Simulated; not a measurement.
# AlP₂H (triplet): PBE, revPBE, r2SCAN, PBE0, B3LYP over vertical spin and charge gaps and displaced geometries, cc-pVDZ, part 2 of 3

Gaussian basis; cc-pVDZ, all electrons in the functionals.

### 16 r2SCAN, displaced geometry v1

in.yaml reads:

```yaml
crystal:
  periodic: [false, false, false]
  atoms:
    - {symbol: Al, position_ang: [-0.015321, -0.009086, 1.375252]}
    - {symbol: P, position_ang: [-0.016154, 1.039525, -0.625212]}
    - {symbol: P, position_ang: [0.031810, -1.030676, -0.667823]}
    - {symbol: H, position_ang: [-0.070967, -0.028731, 2.920526]}
basis:
  gaussian: {orbitals: cc-pVDZ}
magnetization: {spin_polarized: true, initial_magnetization: 2}
hamiltonian: {xc: {name: r2SCAN}}
output: {forces: true}
```

Command:

```
$ dft run in.yaml --threads 1 --pin off --events-out ev --progress --plain --max-ram 2393MiB
```

The log of the run:

```text
Functional definition: r2SCAN
  name "r2SCAN"
  cite "Furness, Kaplan, Ning, Perdew & Sun, J. Phys. Chem. Lett. 11, 8208 (2020) doi:10.1021/acs.jpclett.0c02405"
  cite "Furness, Kaplan, Ning, Perdew & Sun, J. Phys. Chem. Lett. 11, 9248 (2020) doi:10.1021/acs.jpclett.0c03077"
  parent r2scan
  parameter k0 = 0.174
  parameter k1 = 0.065
  parameter a1 = 4.9479
  exchange = r2scan_x(k0 = k0, k1 = k1, a1 = a1)
  correlation = r2scan_c
608 factors; integrals over basis functions are off by at most 1.2e-3 eV
mean field evaluation 1: about -25185.6399 eV, gradient 1.4e1 eV
mean field evaluation 2: about -25184.2993 eV, gradient 1.9e1 eV
mean field evaluation 4: about -25187.1196 eV, gradient 1.4e0 eV
mean field evaluation 8: about -25187.1317 eV, gradient 7.2e-2 eV
mean field evaluation 16: about -25187.1318 eV, gradient 7.8e-5 eV
mean field -25187.13176130 eV, -925.6100197767 hartree, gradient 1.3e-5 eV, S^2 2.017996; 1 other end points of the search recorded, 0 dependent functions left out
the calculation of the forces begins
reference -25187.13177398 eV, -925.6100202427 hartree; 23, 21 occupied and 36, 38 virtual orbitals, 608 factors
Total energy: -25187.13177398 eV, -925.6100202427 hartree
Atom 0 at    -0.015321    -0.009086     1.375252 Å, force    -0.028486    -0.045114    -0.311421 eV/Å
Atom 1 at    -0.016154     1.039525    -0.625212 Å, force    -0.031387     1.828762    -0.076866 eV/Å
Atom 2 at     0.031810    -1.030676    -0.667823 Å, force     0.049736    -1.767432    -0.015764 eV/Å
Atom 3 at    -0.070967    -0.028731     2.920526 Å, force     0.010136    -0.016216     0.404051 eV/Å
Dipole moment:     0.001716    -0.004433     0.540572 e Å
```

Wall time 6 s (1 thread of Arm Neoverse V2, shared host).

From the report: ⟨S²⟩ of the determinant 2.018 (pure triplet: 2.00).

From charge 0, triplet: +1.6 kcal/mol.

### 17 r2SCAN, displaced geometry v2

in.yaml reads:

```yaml
crystal:
  periodic: [false, false, false]
  atoms:
    - {symbol: Al, position_ang: [0.087233, 0.006289, 1.347215]}
    - {symbol: P, position_ang: [-0.077641, 1.079417, -0.630502]}
    - {symbol: P, position_ang: [-0.001020, -1.082518, -0.638680]}
    - {symbol: H, position_ang: [0.082088, -0.073029, 2.938080]}
basis:
  gaussian: {orbitals: cc-pVDZ}
magnetization: {spin_polarized: true, initial_magnetization: 2}
hamiltonian: {xc: {name: r2SCAN}}
output: {forces: true}
```

The command is unchanged.

The log of the run:

```text
Functional definition: r2SCAN
  name "r2SCAN"
  cite "Furness, Kaplan, Ning, Perdew & Sun, J. Phys. Chem. Lett. 11, 8208 (2020) doi:10.1021/acs.jpclett.0c02405"
  cite "Furness, Kaplan, Ning, Perdew & Sun, J. Phys. Chem. Lett. 11, 9248 (2020) doi:10.1021/acs.jpclett.0c03077"
  parent r2scan
  parameter k0 = 0.174
  parameter k1 = 0.065
  parameter a1 = 4.9479
  exchange = r2scan_x(k0 = k0, k1 = k1, a1 = a1)
  correlation = r2scan_c
608 factors; integrals over basis functions are off by at most 1.3e-3 eV
mean field evaluation 1: about -25185.9293 eV, gradient 1.3e1 eV
mean field evaluation 2: about -25185.2223 eV, gradient 1.6e1 eV
mean field evaluation 4: about -25187.2065 eV, gradient 9.9e-1 eV
mean field evaluation 8: about -25187.2116 eV, gradient 9.0e-2 eV
mean field evaluation 16: about -25187.2117 eV, gradient 6.3e-5 eV
mean field -25187.21171535 eV, -925.6129580337 hartree, gradient 2.0e-5 eV, S^2 2.020310; 0 other end points of the search recorded, 0 dependent functions left out
the calculation of the forces begins
reference -25187.21172789 eV, -925.6129584948 hartree; 23, 21 occupied and 36, 38 virtual orbitals, 608 factors
Total energy: -25187.21172789 eV, -925.6129584948 hartree
Atom 0 at     0.087233     0.006289     1.347215 Å, force    -0.091878    -0.066103     0.622304 eV/Å
Atom 1 at    -0.077641     1.079417    -0.630502 Å, force     0.006614     0.238184    -0.186789 eV/Å
Atom 2 at    -0.001020    -1.082518    -0.638680 Å, force     0.020014    -0.222785    -0.215888 eV/Å
Atom 3 at     0.082088    -0.073029     2.938080 Å, force     0.065250     0.050705    -0.219627 eV/Å
Dipole moment:     0.051994     0.012691     0.481152 e Å
```

Run time: 5.5 s. Hardware: 1 thread of Arm Neoverse V2, shared host.

From the report: ⟨S²⟩ of the determinant 2.020 (pure triplet: 2.00).

From charge 0, triplet: -0.2 kcal/mol.

### 18 PBE0, charge 0, triplet

in.yaml reads:

```yaml
crystal:
  periodic: [false, false, false]
  atoms:
    - {symbol: Al, position_ang: [0.000000, 0.000000, 1.352626]}
    - {symbol: P, position_ang: [0.000000, 1.064756, -0.636684]}
    - {symbol: P, position_ang: [0.000000, -1.064755, -0.636684]}
    - {symbol: H, position_ang: [0.000000, 0.000000, 2.921863]}
basis:
  gaussian: {orbitals: cc-pVDZ}
magnetization: {spin_polarized: true, initial_magnetization: 2}
hamiltonian: {xc: {name: PBE0}}
output: {forces: true, orbitals: {seedname: orbitals}}
```

Same command.

The log of the run:

```text
Functional definition: PBE0
  name "PBE0"
  cite "Adamo & Barone, J. Chem. Phys. 110, 6158 (1999) doi:10.1063/1.478522"
  cite "Perdew, Burke & Ernzerhof, Phys. Rev. Lett. 77, 3865 (1996) doi:10.1103/PhysRevLett.77.3865"
  parent pbe
  parameter a = 0.25
  parameter kappa = 0.804
  parameter beta = 0.06672455060314922
  exchange = (1 - a)*pbe_x(kappa = kappa, mu = beta*pi^2/3) + a*exact_x
  correlation = pbe_c(beta = beta)
608 factors; integrals over basis functions are off by at most 1.3e-3 eV
mean field evaluation 1: about -25178.1173 eV, gradient 1.1e1 eV
mean field evaluation 2: about -25178.0055 eV, gradient 1.2e1 eV
mean field evaluation 4: about -25179.0849 eV, gradient 6.4e-1 eV
mean field evaluation 8: about -25179.2089 eV, gradient 3.1e-2 eV
mean field evaluation 16: about -25179.2089 eV, gradient 3.6e-4 eV
mean field -25179.20889555 eV, -925.3188598308 hartree, gradient 2.5e-5 eV, S^2 2.019433; 1 other end points of the search recorded, 0 dependent functions left out
the calculation of the forces begins
reference -25179.20892240 eV, -925.3188608175 hartree; 23, 21 occupied and 36, 38 virtual orbitals, 608 factors
Total energy: -25179.20892240 eV, -925.3188608175 hartree
Atom 0 at     0.000000     0.000000     1.352626 Å, force    -0.000000    -0.000000     0.372401 eV/Å
Atom 1 at     0.000000     1.064756    -0.636684 Å, force     0.000000     0.631488    -0.246405 eV/Å
Atom 2 at     0.000000    -1.064755    -0.636684 Å, force     0.000000    -0.631488    -0.246405 eV/Å
Atom 3 at     0.000000     0.000000     2.921863 Å, force     0.000000    -0.000000     0.120409 eV/Å
Dipole moment:    -0.000000     0.000000     0.499574 e Å
```

It took 3.1 s on 1 thread of Arm Neoverse V2, shared host.

From the report: ⟨S²⟩ of the determinant 2.019 (pure triplet: 2.00).

### 19 PBE0, charge 0, singlet

Edit in.yaml of step 18 so:

```diff
@@ -9,4 +9,4 @@
   gaussian: {orbitals: cc-pVDZ}
-magnetization: {spin_polarized: true, initial_magnetization: 2}
+magnetization: {spin_polarized: true, initial_magnetization: 0}
 hamiltonian: {xc: {name: PBE0}}
-output: {forces: true, orbitals: {seedname: orbitals}}
+output: {orbitals: {seedname: orbitals}}
```

The command is unchanged.

The log of the run, shortened:

```text
Functional definition: PBE0
  name "PBE0"
  cite "Adamo & Barone, J. Chem. Phys. 110, 6158 (1999) doi:10.1063/1.478522"
  cite "Perdew, Burke & Ernzerhof, Phys. Rev. Lett. 77, 3865 (1996) doi:10.1103/PhysRevLett.77.3865"
  parent pbe
[...]
608 factors; integrals over basis functions are off by at most 1.3e-3 eV
[...]
mean field -25180.13431623 eV, -925.3528684136 hartree, gradient 5.5e-6 eV, S^2 0.000000; 2 other end points of the search recorded, 0 dependent functions left out
reference -25180.13434258 eV, -925.3528693817 hartree; 22, 22 occupied and 37, 37 virtual orbitals, 608 factors
Total energy: -25180.13434258 eV, -925.3528693817 hartree
```

Wall time 3.4 s (1 thread of Arm Neoverse V2, shared host).

From the report: ⟨S²⟩ of the determinant 0.000 (pure singlet: 0.00).

From charge 0, triplet: -21.3 kcal/mol.

### 20 PBE0, charge 0, quintet

Edit in.yaml of step 19 so:

```diff
@@ -9,4 +9,4 @@
   gaussian: {orbitals: cc-pVDZ}
-magnetization: {spin_polarized: true, initial_magnetization: 0}
+magnetization: {spin_polarized: true, initial_magnetization: 4}
 hamiltonian: {xc: {name: PBE0}}
-output: {orbitals: {seedname: orbitals}}
+output: {forces: true, orbitals: {seedname: orbitals}}
```

Same command.

The log of the run:

```text
Functional definition: PBE0
  name "PBE0"
  cite "Adamo & Barone, J. Chem. Phys. 110, 6158 (1999) doi:10.1063/1.478522"
  cite "Perdew, Burke & Ernzerhof, Phys. Rev. Lett. 77, 3865 (1996) doi:10.1103/PhysRevLett.77.3865"
  parent pbe
  parameter a = 0.25
  parameter kappa = 0.804
  parameter beta = 0.06672455060314922
  exchange = (1 - a)*pbe_x(kappa = kappa, mu = beta*pi^2/3) + a*exact_x
  correlation = pbe_c(beta = beta)
608 factors; integrals over basis functions are off by at most 1.3e-3 eV
mean field evaluation 1: about -25173.9391 eV, gradient 8.1e0 eV
mean field evaluation 2: about -25174.4429 eV, gradient 3.8e0 eV
mean field evaluation 4: about -25174.5686 eV, gradient 3.9e-1 eV
mean field evaluation 8: about -25174.6952 eV, gradient 7.4e-3 eV
mean field evaluation 16: about -25174.8628 eV, gradient 1.0e0 eV
mean field evaluation 32: about -25174.6953 eV, gradient 6.4e-6 eV
mean field -25175.50601373 eV, -925.1827814336 hartree, gradient 2.1e-5 eV, S^2 6.019399; 4 other end points of the search recorded, 0 dependent functions left out
the calculation of the forces begins
reference -25175.50604175 eV, -925.1827824636 hartree; 24, 20 occupied and 35, 39 virtual orbitals, 608 factors
Total energy: -25175.50604175 eV, -925.1827824636 hartree
Atom 0 at     0.000000     0.000000     1.352626 Å, force    -0.000000    -0.000000     3.779197 eV/Å
Atom 1 at     0.000000     1.064756    -0.636684 Å, force     0.000000     2.461159    -1.891327 eV/Å
Atom 2 at     0.000000    -1.064755    -0.636684 Å, force     0.000000    -2.461159    -1.891327 eV/Å
Atom 3 at     0.000000     0.000000     2.921863 Å, force     0.000000    -0.000000     0.003458 eV/Å
Dipole moment:    -0.000000     0.000000    -0.349229 e Å
```

It took 7.5 s on 1 thread of Arm Neoverse V2, shared host.

From the report: ⟨S²⟩ of the determinant 6.019 (pure quintet: 6.00).

From charge 0, triplet: +85.4 kcal/mol.

### 21 PBE0, charge 1, doublet

Edit in.yaml of step 20 so:

```diff
@@ -9,4 +9,5 @@
   gaussian: {orbitals: cc-pVDZ}
-magnetization: {spin_polarized: true, initial_magnetization: 4}
+total_charge: 1
+magnetization: {spin_polarized: true, initial_magnetization: 1}
 hamiltonian: {xc: {name: PBE0}}
-output: {forces: true, orbitals: {seedname: orbitals}}
+output: {orbitals: {seedname: orbitals}}
```

The command is unchanged.

The log of the run, shortened:

```text
Functional definition: PBE0
  name "PBE0"
  cite "Adamo & Barone, J. Chem. Phys. 110, 6158 (1999) doi:10.1063/1.478522"
  cite "Perdew, Burke & Ernzerhof, Phys. Rev. Lett. 77, 3865 (1996) doi:10.1103/PhysRevLett.77.3865"
  parent pbe
[...]
608 factors; integrals over basis functions are off by at most 1.3e-3 eV
[...]
mean field -25172.18890422 eV, -925.0608799076 hartree, gradient 2.3e-5 eV, S^2 0.756752; 1 other end points of the search recorded, 0 dependent functions left out
reference -25172.18893064 eV, -925.0608808784 hartree; 22, 21 occupied and 37, 38 virtual orbitals, 608 factors
Total energy: -25172.18893064 eV, -925.0608808784 hartree
```

It took 3 s on 1 thread of Arm Neoverse V2, shared host.

From the report: ⟨S²⟩ of the determinant 0.757 (pure doublet: 0.75).

From charge 0, triplet: +161.9 kcal/mol.

### 22 PBE0, charge 1, quartet

Edit in.yaml of step 21 so:

```diff
@@ -10,4 +10,4 @@
 total_charge: 1
-magnetization: {spin_polarized: true, initial_magnetization: 1}
+magnetization: {spin_polarized: true, initial_magnetization: 3}
 hamiltonian: {xc: {name: PBE0}}
-output: {orbitals: {seedname: orbitals}}
+output: {forces: true, orbitals: {seedname: orbitals}}
```

Launched as before.

The log of the run:

```text
Functional definition: PBE0
  name "PBE0"
  cite "Adamo & Barone, J. Chem. Phys. 110, 6158 (1999) doi:10.1063/1.478522"
  cite "Perdew, Burke & Ernzerhof, Phys. Rev. Lett. 77, 3865 (1996) doi:10.1103/PhysRevLett.77.3865"
  parent pbe
  parameter a = 0.25
  parameter kappa = 0.804
  parameter beta = 0.06672455060314922
  exchange = (1 - a)*pbe_x(kappa = kappa, mu = beta*pi^2/3) + a*exact_x
  correlation = pbe_c(beta = beta)
608 factors; integrals over basis functions are off by at most 1.3e-3 eV
mean field evaluation 1: about -25167.5465 eV, gradient 1.6e1 eV
mean field evaluation 2: about -25167.7470 eV, gradient 1.5e1 eV
mean field evaluation 4: about -25169.4961 eV, gradient 9.9e-1 eV
mean field evaluation 8: about -25169.6311 eV, gradient 5.7e-2 eV
mean field evaluation 16: about -25169.6314 eV, gradient 8.9e-4 eV
mean field evaluation 32: about -25170.0031 eV, gradient 1.2e-2 eV
mean field -25170.00310647 eV, -924.9805533217 hartree, gradient 7.0e-6 eV, S^2 3.761454; 3 other end points of the search recorded, 0 dependent functions left out
the calculation of the forces begins
reference -25170.00313450 eV, -924.9805543519 hartree; 23, 20 occupied and 36, 39 virtual orbitals, 608 factors
Total energy: -25170.00313450 eV, -924.9805543519 hartree
Atom 0 at     0.000000     0.000000     1.352626 Å, force     0.000000    -0.000000     2.732540 eV/Å
Atom 1 at     0.000000     1.064756    -0.636684 Å, force    -0.000000     3.090239    -1.326668 eV/Å
Atom 2 at     0.000000    -1.064755    -0.636684 Å, force    -0.000000    -3.090239    -1.326668 eV/Å
Atom 3 at     0.000000     0.000000     2.921863 Å, force     0.000000    -0.000000    -0.079204 eV/Å
Dipole moment:    -0.000000    -0.000000     0.478618 e Å
```

It took 7.5 s on 1 thread of Arm Neoverse V2, shared host.

From the report: ⟨S²⟩ of the determinant 3.761 (pure quartet: 3.75).

From charge 0, triplet: +212.3 kcal/mol.

### 23 PBE0, displaced geometry v1

in.yaml reads:

```yaml
crystal:
  periodic: [false, false, false]
  atoms:
    - {symbol: Al, position_ang: [-0.015321, -0.009086, 1.375252]}
    - {symbol: P, position_ang: [-0.016154, 1.039525, -0.625212]}
    - {symbol: P, position_ang: [0.031810, -1.030676, -0.667823]}
    - {symbol: H, position_ang: [-0.070967, -0.028731, 2.920526]}
basis:
  gaussian: {orbitals: cc-pVDZ}
magnetization: {spin_polarized: true, initial_magnetization: 2}
hamiltonian: {xc: {name: PBE0}}
output: {forces: true, orbitals: {seedname: orbitals}}
```

The command is unchanged.

The log of the run:

```text
Functional definition: PBE0
  name "PBE0"
  cite "Adamo & Barone, J. Chem. Phys. 110, 6158 (1999) doi:10.1063/1.478522"
  cite "Perdew, Burke & Ernzerhof, Phys. Rev. Lett. 77, 3865 (1996) doi:10.1103/PhysRevLett.77.3865"
  parent pbe
  parameter a = 0.25
  parameter kappa = 0.804
  parameter beta = 0.06672455060314922
  exchange = (1 - a)*pbe_x(kappa = kappa, mu = beta*pi^2/3) + a*exact_x
  correlation = pbe_c(beta = beta)
608 factors; integrals over basis functions are off by at most 1.2e-3 eV
mean field evaluation 1: about -25177.9286 eV, gradient 1.2e1 eV
mean field evaluation 2: about -25177.6141 eV, gradient 1.3e1 eV
mean field evaluation 4: about -25179.0162 eV, gradient 6.9e-1 eV
mean field evaluation 8: about -25179.1446 eV, gradient 2.3e-1 eV
mean field evaluation 16: about -25179.1451 eV, gradient 2.4e-4 eV
mean field -25179.14508334 eV, -925.3165147752 hartree, gradient 3.3e-5 eV, S^2 2.017835; 2 other end points of the search recorded, 0 dependent functions left out
the calculation of the forces begins
reference -25179.14511019 eV, -925.3165157618 hartree; 23, 21 occupied and 36, 38 virtual orbitals, 608 factors
Total energy: -25179.14511019 eV, -925.3165157618 hartree
Atom 0 at    -0.015321    -0.009086     1.375252 Å, force    -0.028496    -0.041911    -0.321769 eV/Å
Atom 1 at    -0.016154     1.039525    -0.625212 Å, force    -0.028213     1.706424    -0.090109 eV/Å
Atom 2 at     0.031810    -1.030676    -0.667823 Å, force     0.047351    -1.647680    -0.029209 eV/Å
Atom 3 at    -0.070967    -0.028731     2.920526 Å, force     0.009357    -0.016833     0.441088 eV/Å
Dipole moment:     0.001702    -0.005025     0.542402 e Å
```

Wall time 4 s (1 thread of Arm Neoverse V2, shared host).

From the report: ⟨S²⟩ of the determinant 2.018 (pure triplet: 2.00).

From charge 0, triplet: +1.5 kcal/mol.

### 24 PBE0, displaced geometry v2

in.yaml reads:

```yaml
crystal:
  periodic: [false, false, false]
  atoms:
    - {symbol: Al, position_ang: [0.087233, 0.006289, 1.347215]}
    - {symbol: P, position_ang: [-0.077641, 1.079417, -0.630502]}
    - {symbol: P, position_ang: [-0.001020, -1.082518, -0.638680]}
    - {symbol: H, position_ang: [0.082088, -0.073029, 2.938080]}
basis:
  gaussian: {orbitals: cc-pVDZ}
magnetization: {spin_polarized: true, initial_magnetization: 2}
hamiltonian: {xc: {name: PBE0}}
output: {forces: true, orbitals: {seedname: orbitals}}
```

The command is unchanged.

The log of the run:

```text
Functional definition: PBE0
  name "PBE0"
  cite "Adamo & Barone, J. Chem. Phys. 110, 6158 (1999) doi:10.1063/1.478522"
  cite "Perdew, Burke & Ernzerhof, Phys. Rev. Lett. 77, 3865 (1996) doi:10.1103/PhysRevLett.77.3865"
  parent pbe
  parameter a = 0.25
  parameter kappa = 0.804
  parameter beta = 0.06672455060314922
  exchange = (1 - a)*pbe_x(kappa = kappa, mu = beta*pi^2/3) + a*exact_x
  correlation = pbe_c(beta = beta)
608 factors; integrals over basis functions are off by at most 1.3e-3 eV
mean field evaluation 1: about -25178.1702 eV, gradient 1.1e1 eV
mean field evaluation 2: about -25178.0900 eV, gradient 1.1e1 eV
mean field evaluation 4: about -25179.0929 eV, gradient 6.2e-1 eV
mean field evaluation 8: about -25179.2130 eV, gradient 1.1e-1 eV
mean field evaluation 16: about -25179.2132 eV, gradient 4.2e-4 eV
mean field -25179.21315073 eV, -925.3190162056 hartree, gradient 2.6e-5 eV, S^2 2.020719; 2 other end points of the search recorded, 0 dependent functions left out
the calculation of the forces begins
reference -25179.21317766 eV, -925.3190171955 hartree; 23, 21 occupied and 36, 38 virtual orbitals, 608 factors
Total energy: -25179.21317766 eV, -925.3190171955 hartree
Atom 0 at     0.087233     0.006289     1.347215 Å, force    -0.092330    -0.063707     0.624495 eV/Å
Atom 1 at    -0.077641     1.079417    -0.630502 Å, force     0.011408     0.094164    -0.201386 eV/Å
Atom 2 at    -0.001020    -1.082518    -0.638680 Å, force     0.014338    -0.080832    -0.234762 eV/Å
Atom 3 at     0.082088    -0.073029     2.938080 Å, force     0.066585     0.050375    -0.188347 eV/Å
Dipole moment:     0.052098     0.012185     0.481537 e Å
```

Wall time 3.5 s (1 thread of Arm Neoverse V2, shared host).

From the report: ⟨S²⟩ of the determinant 2.021 (pure triplet: 2.00).

From charge 0, triplet: -0.1 kcal/mol.

The fields below are evaluated on a grid from the run's orbitals.

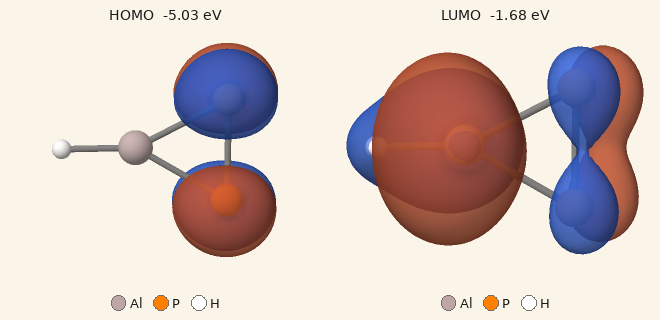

PBE0/cc-pVDZ orbitals (alpha spin) near the gap, drawn at the value that encloses 70 % of each; the two colours are the two signs.

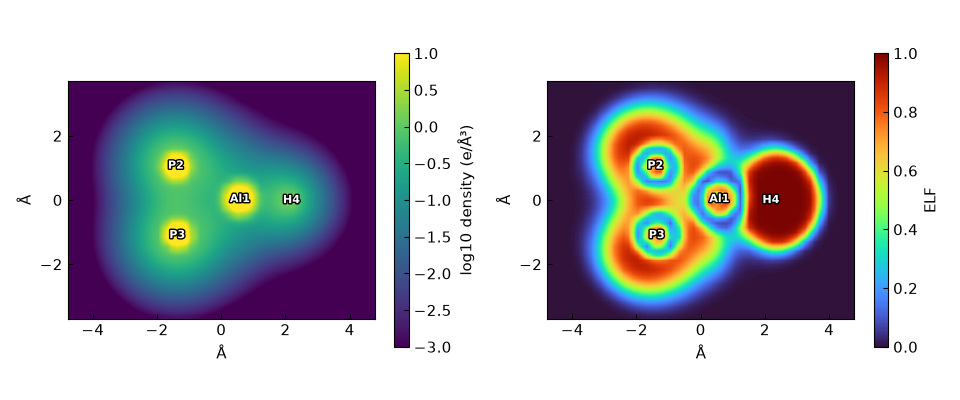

Density (left) and ELF (right) in a plane through or near 4 of the atoms.

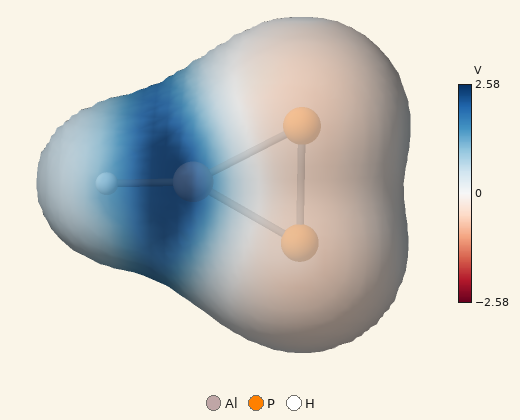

The potential that a unit positive charge feels on the 0.002 e/bohr³ surface, from -0.53 V near P2 to 2.58 V near Al1.

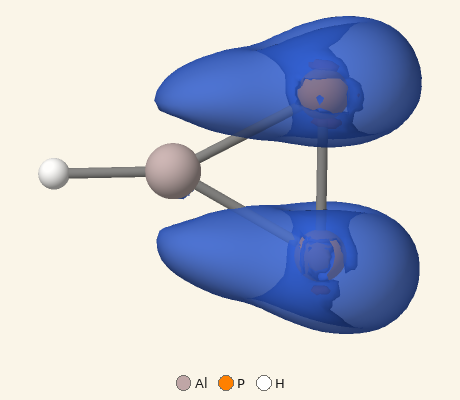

Spin density at ±0.04 e/Å³ (alpha excess blue, beta excess red).

### 25 B3LYP, charge 0, triplet

in.yaml reads:

```yaml
crystal:
  periodic: [false, false, false]
  atoms:
    - {symbol: Al, position_ang: [0.000000, 0.000000, 1.352626]}
    - {symbol: P, position_ang: [0.000000, 1.064756, -0.636684]}
    - {symbol: P, position_ang: [0.000000, -1.064755, -0.636684]}
    - {symbol: H, position_ang: [0.000000, 0.000000, 2.921863]}
basis:
  gaussian: {orbitals: cc-pVDZ}
magnetization: {spin_polarized: true, initial_magnetization: 2}
hamiltonian: {xc: {name: B3LYP}}
```

Same command.

The log of the run, shortened:

```text
Functional definition: B3LYP
  name "B3LYP"
  cite "Stephens, Devlin, Chabalowski & Frisch, J. Phys. Chem. 98, 11623 (1994) doi:10.1021/j100096a001"
  cite "Becke, Phys. Rev. A 38, 3098 (1988) doi:10.1103/PhysRevA.38.3098"
  cite "Lee, Yang & Parr, Phys. Rev. B 37, 785 (1988) doi:10.1103/PhysRevB.37.785"
  cite "Vosko, Wilk & Nusair, Can. J. Phys. 58, 1200 (1980) doi:10.1139/p80-159"
[...]
608 factors; integrals over basis functions are off by at most 1.3e-3 eV
[...]
mean field -25190.60568200 eV, -925.7376840075 hartree, gradient 2.7e-5 eV, S^2 2.015207; 1 other end points of the search recorded, 0 dependent functions left out
reference -25190.60591134 eV, -925.7376924358 hartree; 23, 21 occupied and 36, 38 virtual orbitals, 608 factors
Total energy: -25190.60591134 eV, -925.7376924358 hartree
```

Run time: 2.6 s. Hardware: 1 thread of Arm Neoverse V2, shared host.

From the report: ⟨S²⟩ of the determinant 2.015 (pure triplet: 2.00).

### 26 B3LYP, charge 0, singlet

Edit in.yaml of step 25 so:

```diff
@@ -9,3 +9,3 @@
   gaussian: {orbitals: cc-pVDZ}
-magnetization: {spin_polarized: true, initial_magnetization: 2}
+magnetization: {spin_polarized: true, initial_magnetization: 0}
 hamiltonian: {xc: {name: B3LYP}}
```

Launched as before.

The log of the run, shortened:

```text
Functional definition: B3LYP
  name "B3LYP"
  cite "Stephens, Devlin, Chabalowski & Frisch, J. Phys. Chem. 98, 11623 (1994) doi:10.1021/j100096a001"
  cite "Becke, Phys. Rev. A 38, 3098 (1988) doi:10.1103/PhysRevA.38.3098"
  cite "Lee, Yang & Parr, Phys. Rev. B 37, 785 (1988) doi:10.1103/PhysRevB.37.785"
  cite "Vosko, Wilk & Nusair, Can. J. Phys. 58, 1200 (1980) doi:10.1139/p80-159"
[...]
608 factors; integrals over basis functions are off by at most 1.3e-3 eV
[...]
mean field -25191.60745583 eV, -925.7744985169 hartree, gradient 1.0e-5 eV, S^2 0.000000; 2 other end points of the search recorded, 0 dependent functions left out
reference -25191.60768681 eV, -925.7745070053 hartree; 22, 22 occupied and 37, 37 virtual orbitals, 608 factors
Total energy: -25191.60768681 eV, -925.7745070053 hartree
```

Wall time 3.2 s (1 thread of Arm Neoverse V2, shared host).

From the report: ⟨S²⟩ of the determinant 0.000 (pure singlet: 0.00).

From charge 0, triplet: -23.1 kcal/mol.

[end of part 2 of 3]
